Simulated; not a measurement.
# Run report: CH₆ClFSi₂, molecular dynamics (part 1 of 2)

CH₆ClFSi₂, SMILES C[Si](F)([SiH3])Cl, computed with RKS PBE-d3bjatm/def2-SVP.

The geometry comes from this level: PBE0-D4/def2-TZVP. Figures and captions count atoms from 1; the log counts them from 0 in places.

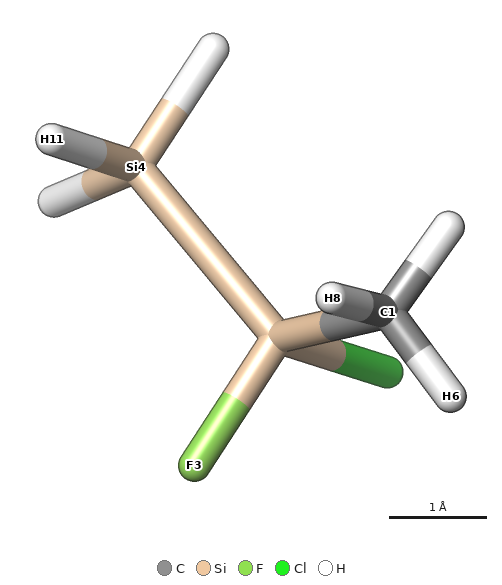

*The input geometry (stick view, seen at a tilt; atoms are numbered from 1 in the order of the input).*

### The input
```yaml
crystal:
  periodic: [false, false, false]
  atoms:
    - {symbol: C, position_ang: [-0.077382, -0.486021, 1.699501]}
    - {symbol: Si, position_ang: [0.748985, 0.065975, 0.138778]}
    - {symbol: F, position_ang: [1.923640, -0.967756, -0.200095]}
    - {symbol: Si, position_ang: [-0.632803, 0.272701, -1.739695]}
    - {symbol: Cl, position_ang: [1.640649, 1.891538, 0.466315]}
    - {symbol: H, position_ang: [0.649695, -0.534901, 2.513704]}
    - {symbol: H, position_ang: [-0.867265, 0.213225, 1.982756]}
    - {symbol: H, position_ang: [-0.520344, -1.476216, 1.566275]}
    - {symbol: H, position_ang: [-1.688101, 1.280028, -1.451381]}
    - {symbol: H, position_ang: [0.169860, 0.715011, -2.908496]}
    - {symbol: H, position_ang: [-1.281734, -1.030484, -2.047161]}
basis:
  gaussian: {orbitals: def2-SVP}
hamiltonian: {xc: {name: PBE}, dispersion: d3bjatm}
md: {timestep: 1 fs, n_steps: 30, ensemble: nvt_nose_hoover, temperature: 500, initial_velocities: maxwell_boltzmann, seed: 209}
```

Hardware: 4 threads of Intel Xeon @ 2.90GHz, 15 GiB of memory available, shared host.

Command:
```bash
dft run in.yaml --threads 4 --pin off --events-out ev --progress --plain --max-ram 10444MiB
```

### What the program printed
```
Functional definition: PBE
  name "PBE"
  cite "Perdew, Burke & Ernzerhof, Phys. Rev. Lett. 77, 3865 (1996) doi:10.1103/PhysRevLett.77.3865"
  parent pbe
  parameter kappa = 0.804
  parameter beta = 0.06672455060314922
  exchange = pbe_x(kappa = kappa, mu = beta*pi^2/3)
  correlation = pbe_c(beta = beta)
1241 factors; their error is unknown
mean field evaluation 1: about -32095.4634 eV, gradient 5.9e1 eV
mean field evaluation 2: about -32084.1910 eV, gradient 8.9e1 eV
mean field evaluation 4: about -32103.2966 eV, gradient 6.8e0 eV
mean field evaluation 8: about -32103.3895 eV, gradient 1.3e-1 eV
mean field evaluation 16: about -32103.2960 eV, gradient 1.4e-4 eV
mean field -32103.29604349 eV, -1179.7743692027 hartree, gradient 4.0e-5 eV, S^2 0.000000; 0 other end points of the search recorded, 0 dependent functions left out
the calculation of the forces begins
reference -32103.29608085 eV, -1179.7743705757 hartree; 33, 33 occupied and 79, 79 virtual orbitals, 1241 factors
md step     0: t =     0.00 fs  T =   500.0 K  F+E_penalty+E_count = -32103.57242701 eV  E_kin = 0.581670 eV  conserved = -32102.99075701 eV  (27 SCF iters)
these checks for a lower state are left out or cut short: starts, cluster_reference, orbital_swaps, neighbouring_geometries, increment
1241 factors; their error is unknown
mean field -32103.25502665 eV, -1179.7728618615 hartree, gradient 1.6e-5 eV, S^2 0.000000; 0 other end points of the search recorded, 0 dependent functions left out
the calculation of the forces begins
reference -32103.25506395 eV, -1179.7728632322 hartree; 33, 33 occupied and 79, 79 virtual orbitals, 1241 factors
md step     1: t =     1.00 fs  T =   465.3 K  F+E_penalty+E_count = -32103.53110889 eV  E_kin = 0.541309 eV  conserved = -32102.98980090 eV  (30 SCF iters, 3 dispersion substeps)
[... from here on the SCF iterations and repeated set-up lines of each step are left out, up to the last step ...]
md step     2: t =     2.00 fs  T =   368.6 K  F+E_penalty+E_count = -32103.41232831 eV  E_kin = 0.428831 eV  conserved = -32102.98350695 eV  (29 SCF iters, 3 dispersion substeps)
md step     3: t =     3.00 fs  T =   286.0 K  F+E_penalty+E_count = -32103.31104523 eV  E_kin = 0.332685 eV  conserved = -32102.97839617 eV  (29 SCF iters, 3 dispersion substeps)
md step     4: t =     4.00 fs  T =   278.4 K  F+E_penalty+E_count = -32103.30357568 eV  E_kin = 0.323888 eV  conserved = -32102.97977281 eV  (29 SCF iters, 3 dispersion substeps)
md step     5: t =     5.00 fs  T =   331.8 K  F+E_penalty+E_count = -32103.37110364 eV  E_kin = 0.385972 eV  conserved = -32102.98530221 eV  (29 SCF iters, 3 dispersion substeps)
md step     6: t =     6.00 fs  T =   378.4 K  F+E_penalty+E_count = -32103.42953451 eV  E_kin = 0.440211 eV  conserved = -32102.98962124 eV  (29 SCF iters, 3 dispersion substeps)
md step     7: t =     7.00 fs  T =   361.3 K  F+E_penalty+E_count = -32103.40947873 eV  E_kin = 0.420309 eV  conserved = -32102.98962072 eV  (29 SCF iters, 3 dispersion substeps)
md step     8: t =     8.00 fs  T =   279.0 K  F+E_penalty+E_count = -32103.30891167 eV  E_kin = 0.324623 eV  conserved = -32102.98489418 eV  (29 SCF iters, 3 dispersion substeps)
md step     9: t =     9.00 fs  T =   188.1 K  F+E_penalty+E_count = -32103.19766801 eV  E_kin = 0.218833 eV  conserved = -32102.97957726 eV  (29 SCF iters, 3 dispersion substeps)
md step    10: t =    10.00 fs  T =   150.1 K  F+E_penalty+E_count = -32103.15316296 eV  E_kin = 0.174655 eV  conserved = -32102.97937255 eV  (29 SCF iters, 3 dispersion substeps)
md step    11: t =    11.00 fs  T =   170.2 K  F+E_penalty+E_count = -32103.18004070 eV  E_kin = 0.198034 eV  conserved = -32102.98301442 eV  (29 SCF iters, 3 dispersion substeps)
md step    12: t =    12.00 fs  T =   207.7 K  F+E_penalty+E_count = -32103.22565149 eV  E_kin = 0.241636 eV  conserved = -32102.98522187 eV  (29 SCF iters, 3 dispersion substeps)
md step    13: t =    13.00 fs  T =   233.0 K  F+E_penalty+E_count = -32103.25433534 eV  E_kin = 0.271042 eV  conserved = -32102.98476054 eV  (29 SCF iters, 3 dispersion substeps)
md step    14: t =    14.00 fs  T =   247.4 K  F+E_penalty+E_count = -32103.26991260 eV  E_kin = 0.287801 eV  conserved = -32102.98389417 eV  (29 SCF iters, 3 dispersion substeps)
md step    15: t =    15.00 fs  T =   260.4 K  F+E_penalty+E_count = -32103.28526167 eV  E_kin = 0.302989 eV  conserved = -32102.98441783 eV  (29 SCF iters, 3 dispersion substeps)
md step    16: t =    16.00 fs  T =   268.3 K  F+E_penalty+E_count = -32103.29539104 eV  E_kin = 0.312079 eV  conserved = -32102.98586545 eV  (29 SCF iters, 3 dispersion substeps)
md step    17: t =    17.00 fs  T =   258.2 K  F+E_penalty+E_count = -32103.28344741 eV  E_kin = 0.300358 eV  conserved = -32102.98607786 eV  (29 SCF iters, 3 dispersion substeps)
md step    18: t =    18.00 fs  T =   232.6 K  F+E_penalty+E_count = -32103.25102486 eV  E_kin = 0.270593 eV  conserved = -32102.98385417 eV  (28 SCF iters, 3 dispersion substeps)
md step    19: t =    19.00 fs  T =   220.5 K  F+E_penalty+E_count = -32103.23383219 eV  E_kin = 0.256531 eV  conserved = -32102.98115372 eV  (29 SCF iters, 3 dispersion substeps)
md step    20: t =    20.00 fs  T =   254.7 K  F+E_penalty+E_count = -32103.27306243 eV  E_kin = 0.296278 eV  conserved = -32102.98111970 eV  (29 SCF iters, 3 dispersion substeps)
md step    21: t =    21.00 fs  T =   333.4 K  F+E_penalty+E_count = -32103.36783377 eV  E_kin = 0.387896 eV  conserved = -32102.98490429 eV  (29 SCF iters, 3 dispersion substeps)
md step    22: t =    22.00 fs  T =   408.4 K  F+E_penalty+E_count = -32103.45863108 eV  E_kin = 0.475071 eV  conserved = -32102.98935318 eV  (29 SCF iters, 3 dispersion substeps)
md step    23: t =    23.00 fs  T =   423.1 K  F+E_penalty+E_count = -32103.47528212 eV  E_kin = 0.492230 eV  conserved = -32102.98979138 eV  (29 SCF iters, 3 dispersion substeps)
md step    24: t =    24.00 fs  T =   367.7 K  F+E_penalty+E_count = -32103.40607703 eV  E_kin = 0.427735 eV  conserved = -32102.98599937 eV  (29 SCF iters, 3 dispersion substeps)
md step    25: t =    25.00 fs  T =   285.1 K  F+E_penalty+E_count = -32103.30470870 eV  E_kin = 0.331723 eV  conserved = -32102.98142171 eV  (29 SCF iters, 3 dispersion substeps)
md step    26: t =    26.00 fs  T =   232.3 K  F+E_penalty+E_count = -32103.24029895 eV  E_kin = 0.270268 eV  conserved = -32102.97911208 eV  (29 SCF iters, 3 dispersion substeps)
md step    27: t =    27.00 fs  T =   239.1 K  F+E_penalty+E_count = -32103.24864285 eV  E_kin = 0.278131 eV  conserved = -32102.98021059 eV  (29 SCF iters, 3 dispersion substeps)
md step    28: t =    28.00 fs  T =   291.6 K  F+E_penalty+E_count = -32103.31277934 eV  E_kin = 0.339201 eV  conserved = -32102.98400665 eV  (29 SCF iters, 3 dispersion substeps)
md step    29: t =    29.00 fs  T =   342.5 K  F+E_penalty+E_count = -32103.37498506 eV  E_kin = 0.398463 eV  conserved = -32102.98785484 eV  (29 SCF iters, 3 dispersion substeps)
these checks for a lower state are left out or cut short: starts, cluster_reference, orbital_swaps, neighbouring_geometries, increment
1241 factors; their error is unknown
mean field -32103.10769759 eV, -1179.7674476186 hartree, gradient 1.7e-5 eV, S^2 0.000000; 0 other end points of the search recorded, 0 dependent functions left out
the calculation of the forces begins
reference -32103.10773474 eV, -1179.7674489837 hartree; 33, 33 occupied and 79, 79 virtual orbitals, 1241 factors
1241 factors; their error is unknown
mean field evaluation 256: about -32103.2025 eV, gradient 1.5e-1 eV
mean field -32103.10769759 eV, -1179.7674476186 hartree, gradient 1.7e-5 eV, S^2 0.000000; 1 other end points of the search recorded, 0 dependent functions left out
the calculation of the forces begins
reference -32103.10773474 eV, -1179.7674489837 hartree; 33, 33 occupied and 79, 79 virtual orbitals, 1241 factors
md step    30: t =    30.00 fs  T =   346.6 K  F+E_penalty+E_count = -32103.37923247 eV  E_kin = 0.403264 eV  conserved = -32102.98831171 eV  (29 SCF iters, 3 dispersion substeps)
```

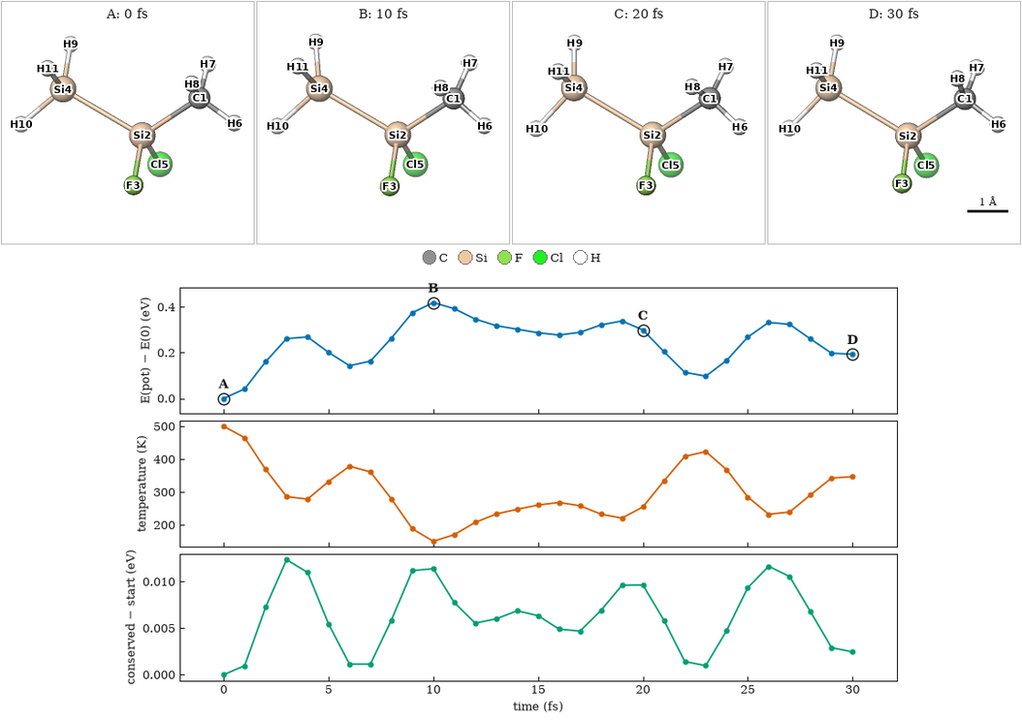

*Frames of the molecular dynamics (ball-and-stick, seen at a tilt) above the curves, on which the letters mark them.*

The trajectory kept here has 31 frames over 30 fs. The temperature starts at 500 K, ranges from 150 to 500 K and averages 298 K over the second half. The potential energy ends 0.193 eV above its first value. The conserved quantity stays within 0.012 eV. After an unweighted best fit of the last frame on the first, the root-mean-square displacement is 0.12 Å, and H6 has moved furthest (0.22 Å).

```
Total energy: -32103.37926962 eV, -1179.7774277065 hartree
Atom 0 at    -0.063867    -0.622508     1.675474 Å, force    -0.506179     1.146397    -0.512913 eV/Å
Atom 1 at     0.757328     0.099193     0.125832 Å, force    -0.997172    -0.131943     0.627243 eV/Å
Atom 2 at     1.879729    -1.032132    -0.139315 Å, force     1.043870    -0.411832    -0.592135 eV/Å
Atom 3 at    -0.661597     0.268860    -1.758793 Å, force     0.382077    -1.021120     0.373368 eV/Å
Atom 4 at     1.673710     1.969010     0.465256 Å, force    -0.187880    -0.463469     0.011737 eV/Å
Atom 5 at     0.660140    -0.850853     2.445480 Å, force     0.731452     0.083978     0.679942 eV/Å
Atom 6 at    -0.784066     0.125879     2.039332 Å, force    -0.098397     0.269623     0.424330 eV/Å
Atom 7 at    -0.657798    -1.529799     1.560655 Å, force    -0.177165    -0.567900    -0.647569 eV/Å
Atom 8 at    -1.726750     1.267786    -1.450506 Å, force    -0.147129     0.108059    -0.188793 eV/Å
Atom 9 at     0.269674     0.614548    -2.877751 Å, force    -0.182443     0.183801    -0.237576 eV/Å
Atom 10 at    -1.225448    -1.164304    -1.990717 Å, force     0.138967     0.804406     0.062364 eV/Å
Dipole moment:    -0.386062    -0.046120     0.047411 e Å
```

### Trajectory as extended XYZ (Å, eV, eV/Å), 31 frames, from step=0 to step=30
```
11
Properties=species:S:1:pos:R:3:forces:R:3 step=0 time_fs=0.0 energy=-32103.57243 temperature=500.0
C    -0.0774   -0.4860    1.6995    0.0344   0.0594  -0.1891
Si    0.7490    0.0660    0.1388   -1.0395   0.5767   0.0276
F     1.9236   -0.9678   -0.2001    1.1015  -0.9985  -0.3490
Si   -0.6328    0.2727   -1.7397    0.1481  -0.0343   0.2203
Cl    1.6406    1.8915    0.4663    0.2225   0.5253   0.0761
H     0.6497   -0.5349    2.5137    0.3659  -0.0212   0.4047
H    -0.8673    0.2132    1.9828   -0.3947   0.3419   0.1537
H    -0.5203   -1.4762    1.5663   -0.2233  -0.4919  -0.0551
H    -1.6881    1.2800   -1.4514   -0.2323   0.2189   0.0499
H     0.1699    0.7150   -2.9085    0.1661   0.0978  -0.2562
H    -1.2817   -1.0305   -2.0472   -0.1487  -0.2743  -0.0828
11
Properties=species:S:1:pos:R:3:forces:R:3 step=1 time_fs=1.0 energy=-32103.53111 temperature=465.3
C    -0.0743   -0.4796    1.6911   -0.1139  -0.7387   0.6419
Si    0.7478    0.0693    0.1396   -0.8288   0.5017  -0.1573
F     1.9254   -0.9732   -0.1980    0.8783  -0.8132  -0.2803
Si   -0.6346    0.2707   -1.7378    0.6638   0.6897   0.3847
Cl    1.6407    1.8922    0.4663    0.2448   0.5423   0.0688
H     0.6755   -0.5686    2.5178   -0.2327   0.1241  -0.2066
H    -0.8938    0.1874    2.0080   -0.0223   0.2060   0.0524
H    -0.5228   -1.4939    1.5515    0.1191   0.1831  -0.0246
H    -1.6861    1.2739   -1.4883   -0.3923   0.3863   0.1553
H     0.1654    0.7180   -2.8988    0.2689   0.1188  -0.3465
H    -1.2628   -0.9837   -2.0473   -0.5849  -1.2002  -0.2878
11
Properties=species:S:1:pos:R:3:forces:R:3 step=2 time_fs=2.0 energy=-32103.41233 temperature=368.6
C    -0.0713   -0.4737    1.6831   -0.3782  -1.3539   1.3910
Si    0.7463    0.0728    0.1403   -0.5927   0.4047  -0.3373
F     1.9276   -0.9790   -0.1961    0.6394  -0.6102  -0.2114
Si   -0.6362    0.2689   -1.7358    1.0977   1.4096   0.5071
Cl    1.6408    1.8930    0.4663    0.2637   0.5557   0.0601
H     0.6992   -0.6011    2.5199   -0.7069   0.2860  -0.6741
H    -0.9205    0.1635    2.0338    0.4189   0.0259  -0.1040
H    -0.5241   -1.5099    1.5364    0.3789   0.7082  -0.0037
H    -1.6878    1.2715   -1.5236   -0.4756   0.4778   0.2308
H     0.1635    0.7222   -2.8924    0.3266   0.1160  -0.3748
H    -1.2495   -0.9485   -2.0503   -0.9717  -2.0198  -0.4838
11
Properties=species:S:1:pos:R:3:forces:R:3 step=3 time_fs=3.0 energy=-32103.31104 temperature=286.0
C    -0.0686   -0.4690    1.6763   -0.6662  -1.7501   1.9218
Si    0.7446    0.0764    0.1409   -0.3482   0.2882  -0.4936
F     1.9302   -0.9852   -0.1943    0.3946  -0.3979  -0.1452
Si   -0.6374    0.2676   -1.7337    1.2607   1.8118   0.4868
Cl    1.6409    1.8939    0.4664    0.2792   0.5661   0.0494
H     0.7160   -0.6309    2.5156   -0.9698   0.4283  -0.9137
H    -0.9433    0.1398    2.0585    0.7981  -0.0998  -0.2649
H    -0.5218   -1.5190    1.5213    0.5149   0.9884  -0.0053
H    -1.6941    1.2737   -1.5568   -0.4575   0.4663   0.2765
H     0.1648    0.7275   -2.8896    0.3299   0.0844  -0.3345
H    -1.2454   -0.9326   -2.0578   -1.1358  -2.3858  -0.5772
11
Properties=species:S:1:pos:R:3:forces:R:3 step=4 time_fs=4.0 energy=-32103.30358 temperature=278.4
C    -0.0664   -0.4656    1.6710   -0.8900  -1.9272   2.1664
Si    0.7427    0.0801    0.1414   -0.1114   0.1558  -0.6097
F     1.9329   -0.9915   -0.1925    0.1523  -0.1840  -0.0837
Si   -0.6382    0.2670   -1.7313    1.0567   1.7047   0.2584
Cl    1.6412    1.8950    0.4664    0.2916   0.5741   0.0367
H     0.7236   -0.6565    2.5025   -1.0043   0.5237  -0.9148
H    -0.9584    0.1152    2.0808    1.0238  -0.1223  -0.3822
H    -0.5146   -1.5187    1.5062    0.5219   1.0049  -0.0339
H    -1.7048    1.2803   -1.5874   -0.3422   0.3545   0.3003
H     0.1692    0.7336   -2.8900    0.2825   0.0265  -0.2354
H    -1.2523   -0.9395   -2.0709   -0.9808  -2.1108  -0.5019
11
Properties=species:S:1:pos:R:3:forces:R:3 step=5 time_fs=5.0 energy=-32103.37110 temperature=331.8
C    -0.0650   -0.4638    1.6675   -1.0067  -1.8761   2.0906
Si    0.7409    0.0839    0.1417    0.1049   0.0127  -0.6744
F     1.9358   -0.9980   -0.1908   -0.0807   0.0246  -0.0279
Si   -0.6386    0.2669   -1.7289    0.5780   1.2048  -0.1416
Cl    1.6415    1.8963    0.4665    0.3016   0.5802   0.0221
H     0.7216   -0.6772    2.4807   -0.8076   0.5508  -0.6829
H    -0.9637    0.0895    2.0994    1.0503  -0.0324  -0.4224
H    -0.5024   -1.5088    1.4907    0.4055   0.7627  -0.0934
H    -1.7188    1.2903   -1.6150   -0.1601   0.1731   0.3133
H     0.1763    0.7399   -2.8927    0.1987  -0.0485  -0.0997
H    -1.2685   -0.9666   -2.0888   -0.5839  -1.3520  -0.2838
11
Properties=species:S:1:pos:R:3:forces:R:3 step=6 time_fs=6.0 energy=-32103.42953 temperature=378.4
C    -0.0643   -0.4635    1.6657   -1.0139  -1.5920   1.6881
Si    0.7390    0.0877    0.1417    0.2938  -0.1349  -0.6853
F     1.9386   -1.0044   -0.1891   -0.2991   0.2227   0.0217
Si   -0.6389    0.2673   -1.7266    0.0212   0.5979  -0.6037
Cl    1.6419    1.8977    0.4666    0.3094   0.5846   0.0064
H     0.7118   -0.6926    2.4523   -0.3804   0.4924  -0.2300
H    -0.9589    0.0634    2.1139    0.8634   0.1590  -0.3664
H    -0.4862   -1.4916    1.4744    0.1803   0.2851  -0.1876
H    -1.7343    1.3020   -1.6397    0.0464  -0.0340   0.3241
H     0.1853    0.7458   -2.8963    0.0981  -0.1275   0.0462
H    -1.2903   -1.0067   -2.1094   -0.1191  -0.4532  -0.0136
11
Properties=species:S:1:pos:R:3:forces:R:3 step=7 time_fs=7.0 energy=-32103.40948 temperature=361.3
C    -0.0645   -0.4645    1.6652   -0.9263  -1.1329   1.0143
Si    0.7373    0.0914    0.1415    0.4543  -0.2804  -0.6499
F     1.9412   -1.0107   -0.1874   -0.4991   0.4063   0.0649
Si   -0.6391    0.2678   -1.7244   -0.4605   0.0912  -1.0265
Cl    1.6424    1.8992    0.4667    0.3157   0.5874  -0.0096
H     0.6984   -0.7033    2.4218    0.2306   0.3471   0.3835
H    -0.9459    0.0388    2.1249    0.4801   0.4260  -0.2116
H    -0.4684   -1.4717    1.4562   -0.1130  -0.3438  -0.3087
H    -1.7493    1.3133   -1.6613    0.2381  -0.2262   0.3366
H     0.1952    0.7504   -2.8994    0.0001  -0.1985   0.1776
H    -1.3133   -1.0511   -2.1302    0.2800   0.3238   0.2295
11
Properties=species:S:1:pos:R:3:forces:R:3 step=8 time_fs=8.0 energy=-32103.30891 temperature=279.0
C    -0.0654   -0.4663    1.6655   -0.7425  -0.6857   0.2451
Si    0.7357    0.0951    0.1410    0.5898  -0.4175  -0.5835
F     1.9436   -1.0169   -0.1856   -0.6778   0.5730   0.1013
Si   -0.6395    0.2684   -1.7226   -0.8052  -0.2584  -1.3556
Cl    1.6430    1.9010    0.4667    0.3207   0.5886  -0.0249
H     0.6872   -0.7106    2.3949    0.8596   0.1565   0.9842
H    -0.9283    0.0183    2.1339   -0.0263   0.7173   0.0129
H    -0.4516   -1.4550    1.4351   -0.3902  -0.9295  -0.4178
H    -1.7621    1.3225   -1.6796    0.3876  -0.3754   0.3509
H     0.2052    0.7532   -2.9009   -0.0804  -0.2523   0.2762
H    -1.3336   -1.0924   -2.1488    0.5646   0.8835   0.4112
```

Timing: the run behind this (11 atoms in its input) took 30 s of wall time on 4 threads of Intel Xeon Platinum 8375C. The machine was shared, and the program was a development build.
